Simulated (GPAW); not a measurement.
## How MgTe absorbs and reflects light

Aim: the dielectric function of MgTe, and the optical constants that follow from it.

Program: GPAW 26.7.0. Level of theory: DFT, LDA, plane-wave PAW (GPAW data sets), scalar-relativistic, RPA, optical limit. Results are calculated unless marked as measured.

### 1. Starting point

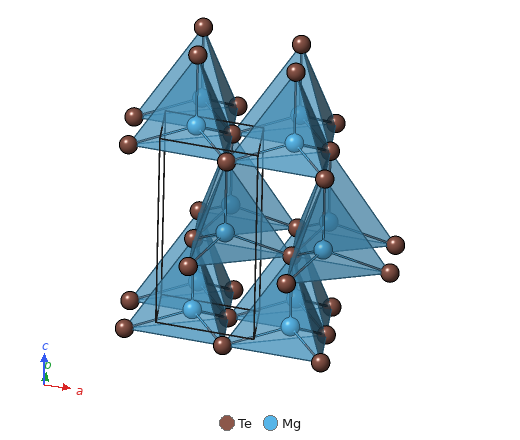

Start, viewed slightly off an axis; tellurium brown, magnesium blue. 2×2×1 cells are drawn. Some periodic images of atoms are drawn too.

### 2. Ground state

The self-consistent density comes first; it also tells whether there is a gap, which decides the occupations and the need for a Drude term.

This step: DFT, LDA, plane-wave PAW (GPAW data sets), scalar-relativistic, ground state (GPAW 26.7.0).

File gs.py:

```python
from ase import Atoms
from ase.dft.bandgap import bandgap
from gpaw import GPAW, PW, FermiDirac

atoms = Atoms(['Te', 'Te', 'Mg', 'Mg'],
              cell=[[4.519999999997, 0.000000000000, 0.000000000000],
                    [-2.259999999998, 3.914434825103, 0.000000000000],
                    [0.000000000000, 0.000000000000, 7.330000000000]],
              scaled_positions=[[0.666666666667, 0.333333333333, 0.885000000000],
                                [0.333333333333, 0.666666666667, 0.385000000000],
                                [0.666666666667, 0.333333333333, 0.500000000000],
                                [0.333333333333, 0.666666666667, 0.000000000000]],
              pbc=[True, True, True])
atoms.calc = GPAW(mode=PW(400), xc='LDA', kpts={'size': (6, 6, 3), 'gamma': True},
                  occupations=FermiDirac(0.05), maxiter=150, txt='gs.txt')
print('energy (eV)', atoms.get_potential_energy())
print('Fermi level (eV)', atoms.calc.get_fermi_level())
print('valence electrons', atoms.calc.get_number_of_electrons())
print('gap (eV)', bandgap(atoms.calc, output=None)[0])
print('direct gap (eV)', bandgap(atoms.calc, direct=True, output=None)[0])
atoms.calc.write('gs.gpw')
```

The run is started by

```bash
OMP_NUM_THREADS=1 python gs.py
```

Numbers of over 12 decimals in the logs are rounded to 6 here.

What it wrote:

```text
__  _  _
 | _ |_)|_||  |
 |__||  | ||/\| - 26.7.0

Versions:
  Python: 3.12.14
  ASE:    3.29.0
  Numpy:  2.5.5
  Scipy:  1.18.1
  Libxc:  7.0.0

Input parameters:
  mode=PW(ecut=400.0),
  kpts=MonkhorstPack(size=(6, 6, 3), gamma=True),
  maxiter=150,
  occupations=Occupations(name='fermi-dirac', width=0.05, fixmagmom=False),
  xc=XC(name='LDA')

Diagonalizing LCAO Hamiltonian
Converting LCAO to pw mode

            Te

        Te  Mg

        Mg

Atoms  # Å, Bohr magnetons
|   | symbol |         x |        y |        z |    initial magnetic moments |
| 0 |     Te |  2.260000 | 1.304812 | 6.487050 | ( 0.0000,  0.0000,  0.0000) |
| 1 |     Te | -0.000000 | 2.609623 | 2.822050 | ( 0.0000,  0.0000,  0.0000) |
| 2 |     Mg |  2.260000 | 1.304812 | 3.665000 | ( 0.0000,  0.0000,  0.0000) |
| 3 |     Mg | -0.000000 | 2.609623 | 0.000000 | ( 0.0000,  0.0000,  0.0000) |

Unit cell  # Å
| periodic |         x |        y |        z |  lengths |     angles |
|      yes |  4.520000 | 0.000000 | 0.000000 | 4.520000 |  90.000000 |
|      yes | -2.260000 | 3.914435 | 0.000000 | 4.520000 |  90.000000 |
|      yes |  0.000000 | 0.000000 | 7.330000 | 7.330000 | 120.000000 |

Number of symmetries: 6
Symmetry operations  # r_c * U_cc + t_c -> r_c
|   | kind |            matrix            |
| 0 |  σ   |  1, 1, 0,  0,-1, 0,  0, 0, 1 |
| 1 |  E   |  1, 0, 0,  0, 1, 0,  0, 0, 1 |
| 2 |  C3  |  0, 1, 0, -1,-1, 0,  0, 0, 1 |
| 3 |  σ   |  0,-1, 0, -1, 0, 0,  0, 0, 1 |
| 4 |  σ   | -1, 0, 0,  1, 1, 0,  0, 0, 1 |
| 5 |  C3  | -1,-1, 0,  1, 0, 0,  0, 0, 1 |

BZ-sampling:
  Number of BZ points: 108
  Number of IBZ points: 17

  Monkhorst-Pack size: [6, 6, 3]
  Monkhorst-Pack shift: [0.083333, 0.083333, 0.0]

K-points  # in reciprocal-cell coordinates
|     |                                coordinates |     weight |
|   0 | (  0.00000000,   0.00000000,   0.00000000) | 0.00925926 |
|   1 | (  0.00000000,   0.00000000,   0.33333333) | 0.01851852 |
|   2 | (  0.16666667,   0.00000000,  -0.33333333) | 0.05555556 |
|   3 | (  0.16666667,   0.00000000,   0.00000000) | 0.05555556 |
|   4 | (  0.16666667,   0.00000000,   0.33333333) | 0.05555556 |
|   5 | (  0.33333333,  -0.16666667,   0.00000000) | 0.05555556 |
|   6 | (  0.33333333,  -0.16666667,   0.33333333) | 0.11111111 |
|   7 | (  0.33333333,   0.00000000,  -0.33333333) | 0.05555556 |
|   8 | (  0.33333333,   0.00000000,   0.00000000) | 0.05555556 |
|   9 | (  0.33333333,   0.00000000,   0.33333333) | 0.05555556 |
| ... |                                            |            |
|  16 | (  0.50000000,   0.50000000,   0.33333333) | 0.05555556 |

Plane wave coefficients: 2388
Cutoff: 400.0 eV

Spin-components: 1 (collinear spins)
Bands:           24
Projectors:      20
Spin-degeneracy: 2
Datatype:        complex128

Parallelization:
  kpt:    1
  domain: 1
  band:   1

Density:
  Valence electrons: 32.0
  Components: 1
  Grid points: [21 21 35]
  Charge: 0.0  # |e|

Potential:
  Grid points: [21 21 35]

species:
  Te:
    name:    Tellurium
    id:
    Z:       52.0
    valence: 6
    core:    46
    charge:  0.0  # [|e|]
    compensation charges:
      type: gauss
      rc: 0.36  # [Å]
      lmax: 2
    cutoffs:
      filter: 2.09  # [Å]
      core: 3.17  # [Å]
    projectors
    | kind |    occ | energy [eV] | rcut [Å] |
    |   5s |  2.000 |     -15.337 |    1.180 |
    |   5p |  4.000 |      -6.113 |    1.196 |
    |    s |        |      11.875 |    1.180 |
    |    p |        |      21.098 |    1.196 |
    |    d |        |       0.000 |    1.238 |

    Using partial waves for Te as LCAO basis

  Mg:
    name:    Magnesium
    id:
    Z:       12.0
    valence: 10
    core:    2
    charge:  0.0  # [|e|]
    compensation charges:
      type: gauss
      rc: 0.33  # [Å]
      lmax: 2
    cutoffs:
      filter: 1.86  # [Å]
      core: 0.54  # [Å]
    projectors
    | kind |    occ | energy [eV] | rcut [Å] |
    |   2s |  2.000 |     -79.291 |    1.090 |
    |   3s |  2.000 |      -4.782 |    1.090 |
    |   2p |  6.000 |     -46.725 |    1.085 |
    |   3p |  0.000 |      -1.374 |    1.085 |
    |    d |        |       0.000 |    1.037 |

    Using partial waves for Mg as LCAO basis

Reference energy: -380129.452320  # eV

eigensolver:
  PPCG
  Converge bands: occupied
  niter=2

density mixing:
  MSR1-Mixer
  Pratt-step length: 0.05
  Maximum mixing coefficient: 0.75
  Old densities: 10
  SVD Regularization: 0.005
  Good broyden scale: 1.0
  Trust region scale: 1.0
  Backstep threshold: 4.0
  History deletion threshold: 6.0
  Fourier metric: weight=20.0, sigma=0.015

occupation numbers:
  Fermi-Dirac:
    width: 0.0500  # eV

poisson solver:
  ecut: 3200.0  # eV

xc functional:
  name: None

convergence criteria:
- Maximum [total energy] change in last 3 cyles: 0.0005 eV / valence electron
- Maximum integral of absolute [dens]ity change: 0.0001 electrons / valence electron
- Maximum integral of absolute [eigenst]ate change: 4e-08 eV^2 / valence electron
maximum number of iterations: 150

SCF iterations
|iter     |      energy | eigst |  dens |
|iter:   1||  -15.130980 | -0.24 |       |
|iter:   2||  -15.071425 | -2.07 | -1.18 |
|iter:   3||  -14.774686 | -1.75 | -1.22 |
|iter:   4||  -14.774220 | -3.22 | -1.83 |
|iter:   5||  -14.774423c| -4.18 | -2.34 |
|iter:   6||  -14.774438c| -5.57 | -3.26 |
|iter:   7||  -14.774439c| -6.63 | -3.85 |
|iter:   8||  -14.774439c| -7.70c| -4.85c|

Converged in 8 steps
SCF loop duration: 15.167 s (1.896 s/step)
Energy contributions relative to reference atoms: (reference = -380129.452320)

Energy contributions:
  Kinetic:          27.194236
  Coulomb:         -24.872615
  Zero:              0.201991
  External:          0.000000
  Xc:              -17.298051
  Entropy:          -0.000000
  Spinorbit:         0.000000
  ----------------------------
  Free energy:     -14.774439
  Extrapolated:    -14.774439

dipole moment: (-0.000061, -0.000115, -4.194141)  # |e|*Ang

Fermi level: 3.224
Eigenvalues  # (at kpt = [0.000, 0.000, 0.000])
| band index |      eig [eV] | occ [0-2] |
|          0 |       -72.300 |     2.000 |
|        ... |               |           |
|          8 |        -8.280 |     2.000 |
|          9 |        -7.631 |     2.000 |
|         10 |        -1.201 |     2.000 |
|         11 |         1.587 |     2.000 |
|         12 |         1.587 |     2.000 |
|         13 |         2.090 |     2.000 |
|         14 |         2.090 |     2.000 |
|         15 |         2.242 |     2.000 |
|         16 |         4.571 |     0.000 |
|         17 |         5.004 |     0.000 |
|         18 |         7.390 |     0.000 |
|         19 |         7.390 |     0.000 |
|         20 |         7.811 |     0.000 |
|         21 |         8.378 |     0.000 |
|         22 |         8.378 |     0.000 |
|         23 |         9.463 |     0.000 |

Gap: 2.329 eV
Transition (v -> c):
  (s=0, k=0, n=15, [0.00, 0.00, 0.00]) -> (s=0, k=0, n=16, [0.00, 0.00, 0.00])
No difference between direct/indirect transitions

--- standard output ---
energy (eV) -14.774439
Fermi level (eV) 3.224473
valence electrons 32.0
gap (eV) 2.329094
direct gap (eV) 2.329094
```

It took 17 s on 1 thread of Arm Neoverse V1, shared host; peak memory 0.16 GiB.

Numbers from this step:

```
energy                 : -14.77 eV
Fermi energy           : 3.224 eV
gap on the k-mesh      : 2.329 eV
direct gap on the mesh : 2.329 eV
electrons              : 32
```

There is a gap, 2.33 eV on this mesh (points off the mesh can give less), so no carriers' term is needed.

### 3. Bands for the response

At the fixed density, many empty bands are solved on the mesh of the response, since the spectrum sums over them.

This step: DFT, LDA, plane-wave PAW (GPAW data sets), scalar-relativistic, bands at fixed density (GPAW 26.7.0).

File nscf.py:

```python
from ase.dft.bandgap import bandgap
from gpaw import GPAW, FermiDirac

calc = GPAW('gs.gpw').fixed_density(kpts={'size': (12, 12, 6), 'gamma': True}, nbands=82, convergence={'bands': 76},
                                    occupations=FermiDirac(0.001), txt='nscf.txt')
print('gap (eV)', bandgap(calc, output=None)[0])
print('direct gap (eV)', bandgap(calc, direct=True, output=None)[0])
print('top band over the Fermi level (eV)', min(calc.get_eigenvalues(kpt=k)[75] for k in range(len(calc.get_ibz_k_points()))) - calc.get_fermi_level())
calc.write('full.gpw', mode='all')
```

The run is started by

```bash
OMP_NUM_THREADS=1 python nscf.py
```

What it wrote:

```text
Diagonalizing LCAO Hamiltonian
Converting LCAO to pw mode
convergence criteria:
- Maximum integral of absolute [eigenst]ate change: 4e-08 eV^2 / valence electron
maximum number of iterations: 150

SCF iterations
|iter     |      energy | eigst |  dens |
|iter:   1||             | +3.64 |       |
|iter:   2||             | +2.47 |       |
|iter:   3||             | +1.58 |       |
|iter:   4||             | +0.71 |       |
|iter:   5||             | +0.13 |       |
|iter:   6||             | -0.44 |       |
|iter:   7||             | -0.90 |       |
|iter:   8||             | -1.41 |       |
|iter:   9||             | -1.87 |       |
|iter:  10||             | -2.41 |       |
|iter:  11||             | -2.87 |       |
|iter:  12||             | -3.38 |       |
|iter:  13||             | -3.81 |       |
|iter:  14||             | -4.32 |       |
|iter:  15||             | -4.79 |       |
|iter:  16||             | -5.29 |       |
|iter:  17||             | -5.75 |       |
|iter:  18||             | -6.23 |       |
|iter:  19||             | -6.65 |       |
|iter:  20||             | -7.02 |       |
|iter:  21||             | -7.38 |       |
|iter:  22||             | -7.64c|       |
SCF steps: 22
  __  _  _
 | _ |_)|_||  |
 |__||  | ||/\| - 26.7.0

Versions:
  Python: 3.12.14
  ASE:    3.29.0
  Numpy:  2.5.5
  Scipy:  1.18.1
  Libxc:  7.0.0

Input parameters:
  mode=PW(ecut=400.0),
  convergence={'bands': 76},
  gpts=array([21, 21, 35]),
  kpts=MonkhorstPack(size=(12, 12, 6), gamma=True),
  maxiter=150,
  nbands=82,
  occupations=Occupations(name='fermi-dirac', width=0.001, fixmagmom=False),
  parallel={},
  xc=XC(name='LDA')

--- standard output ---
gap (eV) 2.329094
direct gap (eV) 2.329094
top band over the Fermi level (eV) 28.501897
```

Elapsed: 13 min, on 1 thread; peak memory 0.52 GiB.

### 4. Dielectric function, RPA

Transitions between filled and empty bands, summed over the zone, give the optical response, so mesh, band count and broadening shape it.

The induced potential is part of this response.

This step: DFT, LDA, plane-wave PAW (GPAW data sets), scalar-relativistic, RPA, optical limit (GPAW 26.7.0).

File df.py:

```python
from gpaw.response.df import DielectricFunction

df = DielectricFunction('full.gpw', frequencies={'type': 'nonlinear', 'domega0': 0.03, 'omega2': 8},
                        ecut=30,
                        eta=0.2,
                        nbands=76,
                        txt='df.txt')
for direction in ['x', 'z']:
    df.get_dielectric_function(xc='RPA', direction=direction, filename=f'df_{direction}.csv')
```

The run is started by

```bash
OMP_NUM_THREADS=1 python df.py
```

What it wrote:

```text
Using integrator: PointIntegrator
NonLinearFrequencyDescriptor(from 0.000 to 106.549 eV, 546 points)
Nonperiodic BCs:  [False False False]
Using integrator: PointIntegrator
NonLinearFrequencyDescriptor(from 0.000 to 106.549 eV, 546 points)
Nonperiodic BCs:  [False False False]

Calculating chi0 body with:
    Ground state adapter containing:
    Number of spins: 1
    Number of kpoints: 864
    Number of irreducible kpoints: 100
    Number of completely occupied states: 16
    Number of partially occupied states: 16

    Linear response parametrization:
    q_c: [0.0, 0.0, 0.0]
    Number of frequency points: 546
    Planewave cutoff: 30.0
    Number of bands: 76
    Number of planewaves: 43
    Broadening (eta): 0.2

Integrating chi0 body.

Symmetries of q_c:
    Direct symmetries (Uq -> q): 6
    Indirect symmetries (TUq -> q): 6
In total 12 allowed symmetries.

100 groups of equivalent kpoints. 88.425926% reduction.

Integral kind: spectral function

Calculating chi0 optical extensions with:
    Ground state adapter containing:
    Number of spins: 1
    Number of kpoints: 864
    Number of irreducible kpoints: 100
    Number of completely occupied states: 16
    Number of partially occupied states: 16

    Linear response parametrization:
    Number of frequency points: 546
    Planewave cutoff: 30.0
    Number of bands: 76
    Number of planewaves: 43
    Broadening (eta): 0.2
Integrating chi0 head and wings.

Symmetries of q_c:
    Direct symmetries (Uq -> q): 6
    Indirect symmetries (TUq -> q): 6
In total 12 allowed symmetries.

100 groups of equivalent kpoints. 88.425926% reduction.

Integral kind: spectral function wings
```

Run time: 75 s. Hardware: 1 thread; peak memory 0.27 GiB.

Read-outs, printed or worked out from the files:

| Quantity | Value |
| --- | --- |
| electronic dielectric constant ε∞, mean over x, y and z (by symmetry where fewer were run) | 5.289 |
| main peak of Im epsilon, first axis | 4.455 eV |
| centre of weight of the strongest loss peak in the window | 13.26 eV |

Values under the direct gap are tails of Lorentzian lines. Im ε against photon energy; read off at these points:

| photon energy (eV) | E ∥ x | E ∥ z |
| --- | --- | --- |
| 0.0 | 0 | 0 |
| 1.0 | 0.0781 | 0.0905 |
| 2.0 | 0.248 | 0.329 |
| 3.0 | 1.35 | 1.45 |
| 4.0 | 6.78 | 8.81 |
| 4.4 | 10.0 | 10.8 |
| 4.5 | 10.1 | 10.0 |
| 5.0 | 7.91 | 7.12 |
| 6.0 | 5.78 | 5.59 |
| 7.0 | 4.27 | 4.35 |
| 8.0 | 2.99 | 2.88 |
| 9.0 | 1.86 | 1.57 |
| 10.0 | 1.13 | 1.09 |
| 11.0 | 0.730 | 0.730 |
| 12.0 | 0.454 | 0.584 |
| 13.0 | 0.462 | 0.441 |
| 14.0 | 0.347 | 0.340 |
| 15.0 | 0.385 | 0.316 |
| 16.0 | 0.324 | 0.313 |
| 17.0 | 0.283 | 0.286 |
| 18.0 | 0.261 | 0.273 |
| 19.0 | 0.251 | 0.253 |

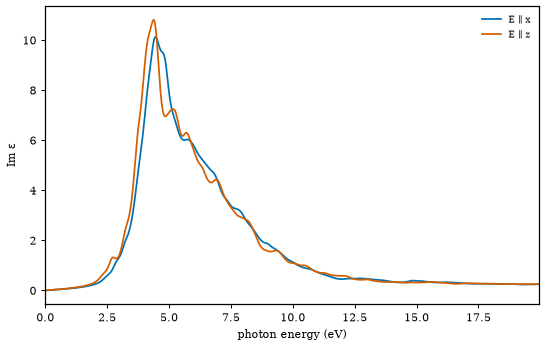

Im ε, plotted against photon energy.

The Re ε by photon energy:

| photon energy (eV) | E ∥ x | E ∥ z |
| --- | --- | --- |
| 0 | 5.22 | 5.43 |
| 1 | 5.40 | 5.64 |
| 2 | 6.11 | 6.50 |
| 3 | 7.75 | 8.23 |
| 4 | 9.22 | 8.72 |
| 5 | 0.736 | 1.80 |
| 6 | 0.0160 | -0.484 |
| 7 | -1.20 | -1.01 |
| 8 | -1.32 | -1.18 |
| 9 | -1.10 | -0.998 |
| 10 | -0.862 | -0.704 |
| 11 | -0.508 | -0.448 |
| 12 | -0.0952 | -0.144 |
| 13 | 0.0897 | 0.0512 |
| 14 | 0.216 | 0.235 |
| 15 | 0.358 | 0.369 |
| 16 | 0.430 | 0.418 |
| 17 | 0.469 | 0.507 |
| 18 | 0.534 | 0.546 |
| 19 | 0.576 | 0.577 |

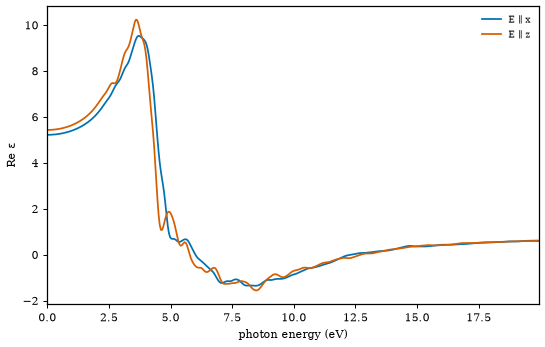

Re ε, plotted against photon energy.

The reflectivity at normal incidence has structure finer than the step of the table below, so its rows give means over 1 eV, whole bins alone (the curve runs from 0 to 19.9 eV). Peaks (eV: height): E ∥ x 4.9: 37.6, 9.8: 39.7; E ∥ z 4.5: 39.1, 8.6: 42.7, 9.7: 39.2.

The reflectivity at normal incidence by photon energy; means over each step:

| photon energy (eV) | E ∥ x (%) | E ∥ z (%) |
| --- | --- | --- |
| 1 | 15.9 | 16.7 |
| 2 | 18.1 | 19.2 |
| 3 | 22.9 | 24.2 |
| 4 | 31.9 | 34.5 |
| 5 | 35.4 | 33.9 |
| 6 | 32.7 | 34.0 |
| 7 | 35.1 | 34.6 |
| 8 | 36.3 | 36.8 |
| 9 | 37.8 | 38.0 |
| 10 | 39.0 | 36.1 |
| 11 | 36.3 | 33.5 |
| 12 | 26.7 | 26.9 |
| 13 | 16.1 | 19.4 |
| 14 | 11.0 | 11.3 |
| 15 | 6.67 | 6.46 |
| 16 | 5.27 | 5.18 |
| 17 | 4.04 | 3.57 |
| 18 | 2.97 | 2.88 |
| 19 | 2.34 | 2.38 |

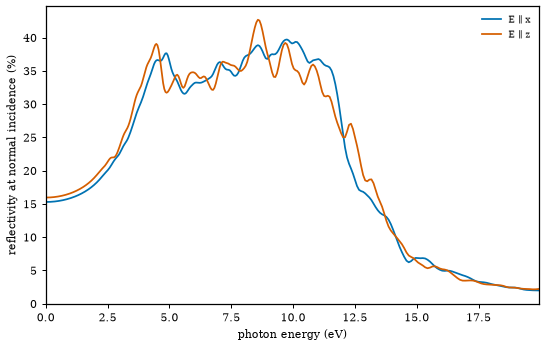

Reflectivity at normal incidence, plotted against photon energy.

Values under the direct gap are tails of Lorentzian lines. Im ε, E ∥ x against photon energy; read off at these points:

| photon energy (eV) | without local fields | with local fields |
| --- | --- | --- |
| 0.0 | 0 | 0 |
| 1.0 | 0.0975 | 0.0781 |
| 2.0 | 0.302 | 0.248 |
| 3.0 | 1.53 | 1.35 |
| 4.0 | 8.71 | 6.78 |
| 4.4 | 13.4 | 10.0 |
| 4.5 | 13.3 | 10.1 |
| 5.0 | 10.3 | 7.91 |
| 6.0 | 8.04 | 5.78 |
| 7.0 | 4.63 | 4.27 |
| 8.0 | 2.70 | 2.99 |
| 9.0 | 1.55 | 1.86 |
| 10.0 | 0.897 | 1.13 |
| 11.0 | 0.603 | 0.730 |
| 12.0 | 0.467 | 0.454 |
| 13.0 | 0.482 | 0.462 |
| 14.0 | 0.359 | 0.347 |
| 15.0 | 0.367 | 0.385 |
| 16.0 | 0.298 | 0.324 |
| 17.0 | 0.229 | 0.283 |
| 18.0 | 0.189 | 0.261 |
| 19.0 | 0.158 | 0.251 |

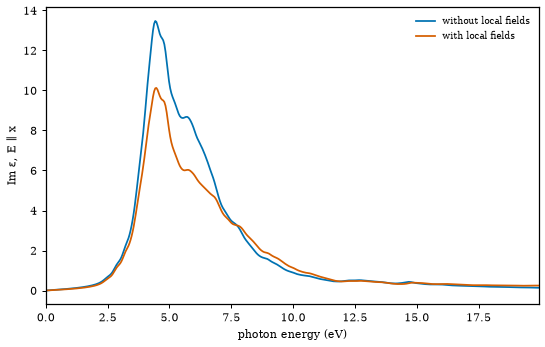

Im ε, E ∥ x, plotted against photon energy.

Values under the direct gap are tails of Lorentzian lines. Table of loss function −Im 1/ε at q → 0 by energy loss; read off at these points:

| energy loss (eV) | E ∥ x | E ∥ z |
| --- | --- | --- |
| 0.0 | 0 | 0 |
| 1.0 | 0.00268 | 0.00284 |
| 2.0 | 0.00664 | 0.00777 |
| 3.0 | 0.0218 | 0.0207 |
| 4.0 | 0.0518 | 0.0573 |
| 5.0 | 0.125 | 0.132 |
| 6.0 | 0.173 | 0.177 |
| 7.0 | 0.217 | 0.218 |
| 8.0 | 0.280 | 0.297 |
| 9.0 | 0.398 | 0.453 |
| 10.0 | 0.559 | 0.646 |
| 11.0 | 0.924 | 0.996 |
| 12.0 | 2.11 | 1.61 |
| 13.0 | 2.09 | 2.24 |
| 13.3 | 2.13 | 2.50 |
| 13.9 | 2.14 | 2.07 |
| 14.0 | 2.08 | 1.99 |
| 15.0 | 1.39 | 1.34 |
| 16.0 | 1.12 | 1.15 |
| 17.0 | 0.944 | 0.844 |
| 18.0 | 0.739 | 0.732 |
| 19.0 | 0.637 | 0.637 |

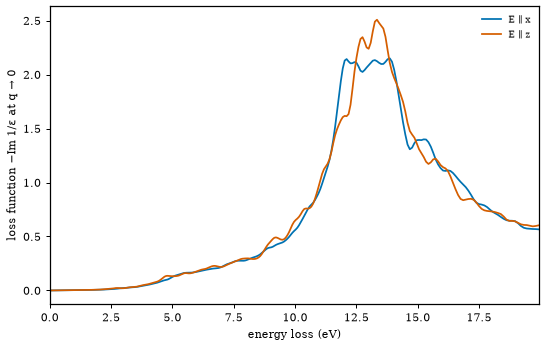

Loss function −Im 1/ε at q → 0 against energy loss.

From ε follow the optical constants at some laser and lamp lines:

| wavelength (nm) | n x | k x | R (%) x | 1/α x | n z | k z | R (%) z | 1/α z |
| --- | --- | --- | --- | --- | --- | --- | --- | --- |
| 1550 | 2.31 | 0.013 | 15.7 | 9.5 µm | 2.36 | 0.015 | 16.4 | 8.4 µm |
| 800 | 2.39 | 0.031 | 16.8 | 2.1 µm | 2.45 | 0.036 | 17.6 | 1.8 µm |
| 633 | 2.46 | 0.048 | 17.9 | 1.1 µm | 2.54 | 0.060 | 18.9 | 835 nm |
| 450 | 2.71 | 0.171 | 21.5 | 210 nm | 2.74 | 0.240 | 22.0 | 149 nm |
| 405 | 2.83 | 0.261 | 23.1 | 124 nm | 2.93 | 0.281 | 24.5 | 115 nm |
| 365 | 2.98 | 0.405 | 25.5 | 72 nm | 3.11 | 0.488 | 27.4 | 60 nm |
| 248 | 2.08 | 1.899 | 36.5 | 10 nm | 2.14 | 1.664 | 32.2 | 12 nm |

Below the direct gap, k and the depth come from the tails of the Lorentzian lines, not from transitions.

Rows near the edge hang on the gap, which this functional as a rule makes too small, and phonon-assisted absorption is left out.

At 1064 nm the birefringence n(z) − n(x) is +0.053: the crystal is uniaxial positive at this level.

### 5. Outcome

- electronic dielectric constant ε∞, mean over x, y and z (by symmetry where fewer were run) (RPA): 5.29
- main peak of Im epsilon, first axis: 4.46 eV
- centre of weight of the strongest loss peak in the window, first axis: 13.3 eV

In words: At this level (LDA, RPA) MgTe has a mean ε∞ = 5.29 and n = 2.31 at 1550 nm (E ∥ x), and Im ε peaks at 4.5 eV (E ∥ x). On the mesh the gap is 2.33 eV and the least direct gap 2.33 eV. Local fields change the static value along x from 6.15 to 5.22 (-15 %). The static values by axis are 5.22 (x), 5.43 (z). At 1064 nm the birefringence n(z) − n(x) is +0.053: the crystal is uniaxial positive at this level. Excitons and phonon-assisted transitions are missing; LDA gaps are as a rule too small, which pulls the onset down and ε∞ up. Spin-orbit coupling is left out although heavy atoms are present. The sum runs over mesh points, so small or evenly spaced maxima can still be ripples of the mesh.

[Machine, clock and banner lines and Python warnings are left out of the logs.]

[Logs are printed without paths, hosts, clocks, repeated set-up lines and the standing remarks that a program may print on its own settings, such as how far it seeks lower states.]

[Hosts, paths, dates, database ids (printed as entryN), source tags and the programs' standing remarks are cut or masked in the printed files.]
